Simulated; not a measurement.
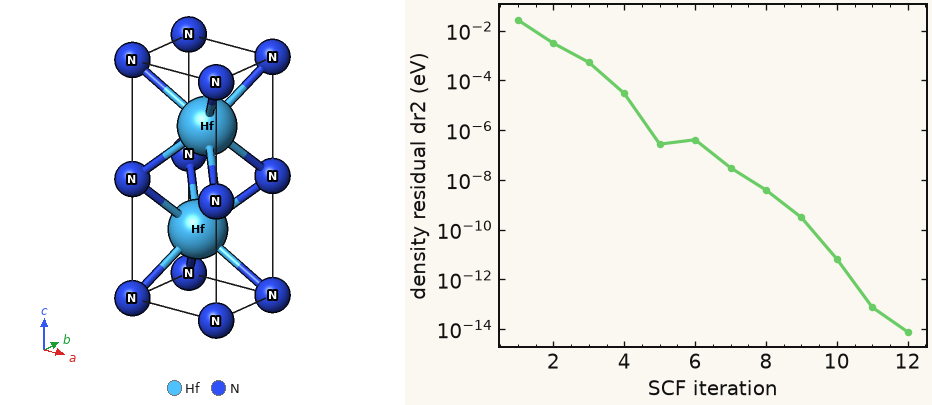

Beside the plot: the structure in its conventional cell.

The plot shows the SCF iterations of a calculation: density residual dr2. The starting density is a sum of atomic densities corrected by a trained network.

HfN (4 atoms in the cell), run with an electronic-structure code.

```
crystal:
  lattice:
    - [3.1277073063, 0.0, 0.0]
    - [-1.5638536532, 2.7086739828, 0.0]
    - [0.0, 0.0, 5.3909359316]
  atoms:
    - { symbol: Hf, position: [0.6666666667, 0.3333333333, 0.75] }
    - { symbol: Hf, position: [0.3333333333, 0.6666666667, 0.25] }
    - { symbol: "N", position: [0.0, 0.0, 0.0] }
    - { symbol: "N", position: [0.0, 0.0, 0.5] }
basis:
  ecutwfc: 420
kpoints:
  mp_grid: { grid: [18, 18, 8] }
hamiltonian:
  xc: pbesol
scf:
  occupations: { method: gaussian, width: 0.1 }
  convergence: { dr2_threshold: 1.0e-14 }
  max_iter: 80
output:
  forces: true
  eigenvalues: true
  stress: true
```

Run as:
```bash
dft run input.yaml --threads 2 --pin off --max-ram 5120MiB --backend cpu --events-out ev --progress --plain --runs-dir out
```

Q: How did this run end?

A: It converged, after 12 iterations. The residual falls almost steadily, with no more than small rises or pauses.

Q: Is anything amiss with this input?

A: The input holds an odd setting (a threshold meant to be out of reach), but it does no harm here.
